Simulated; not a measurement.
# Vibrational modes of RaF₂

RaF₂, cubic, space group Fm3̄m (No. 225), with a = 6.368 Å. Drawn are two of the zone-centre modes. The arrows give direction and relative size of each atom's displacement. Modes computed with PBEsol by linear response.

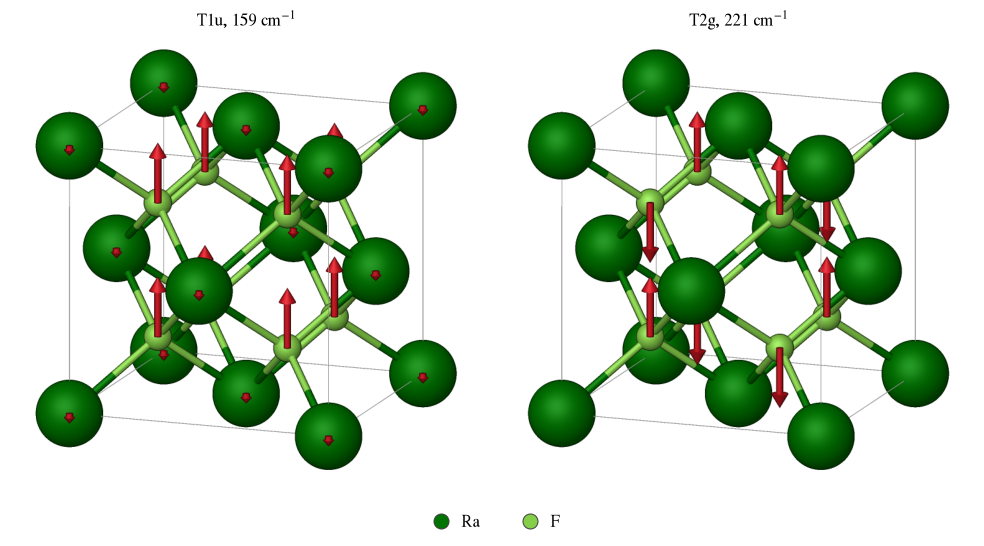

The T1u mode at 159 cm⁻¹ is threefold, so the motion can also point elsewhere; in it F has 86 % of the kinetic energy. It absorbs infrared light. The T2g mode at 221 cm⁻¹ is threefold, so the motion can also point elsewhere; in it only F atoms move. It absorbs no infrared light. For polar vibrations these are the transverse frequencies; the longitudinal partner, which the crystal's own electric field lifts, lies higher.

Measured cost: 12 s on 4 threads of Arm Neoverse V2, shared host (DFPT phonons, PBEsol, RaF2, 3 atoms, k-mesh 6×6×6, cutoff 540 eV).
